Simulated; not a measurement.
# SnS₂: zone-centre modes as displacements

SnS₂, hexagonal, space group P6₃mc (No. 186). Drawn are three of the zone-centre modes. The arrows give direction and relative size of each atom's displacement. Modes computed with PBEsol+D3(BJ) by linear response (a plane-wave cutoff of 420 eV and 9 × 9 × 4 k-points), at the computed lattice constants.

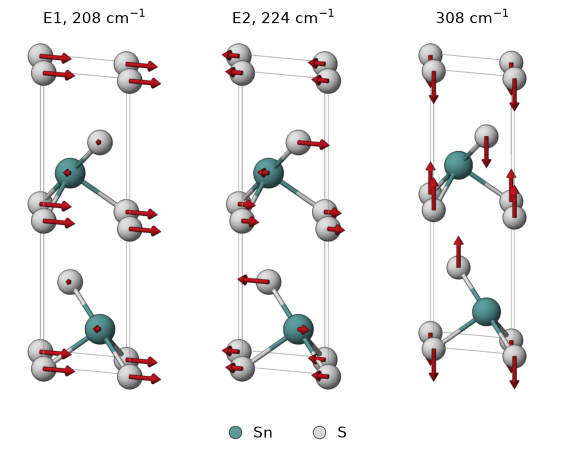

The E1 mode at 208 cm⁻¹ is twofold, so the motion can also point elsewhere; in it S has 84 % of the kinetic energy. The E2 mode at 224 cm⁻¹ is twofold, so the motion can also point elsewhere; in it S has 72 % of the kinetic energy. The mode at 308 cm⁻¹: only S atoms move.

SnS₂ normally takes another structure (P3̄m1).

The run (DFPT phonons, PBEsol+D3(BJ), SnS2, 6 atoms, k-mesh 9×9×4, cutoff 420 eV) took 75 s on 4 threads of Arm Neoverse V1, shared host.
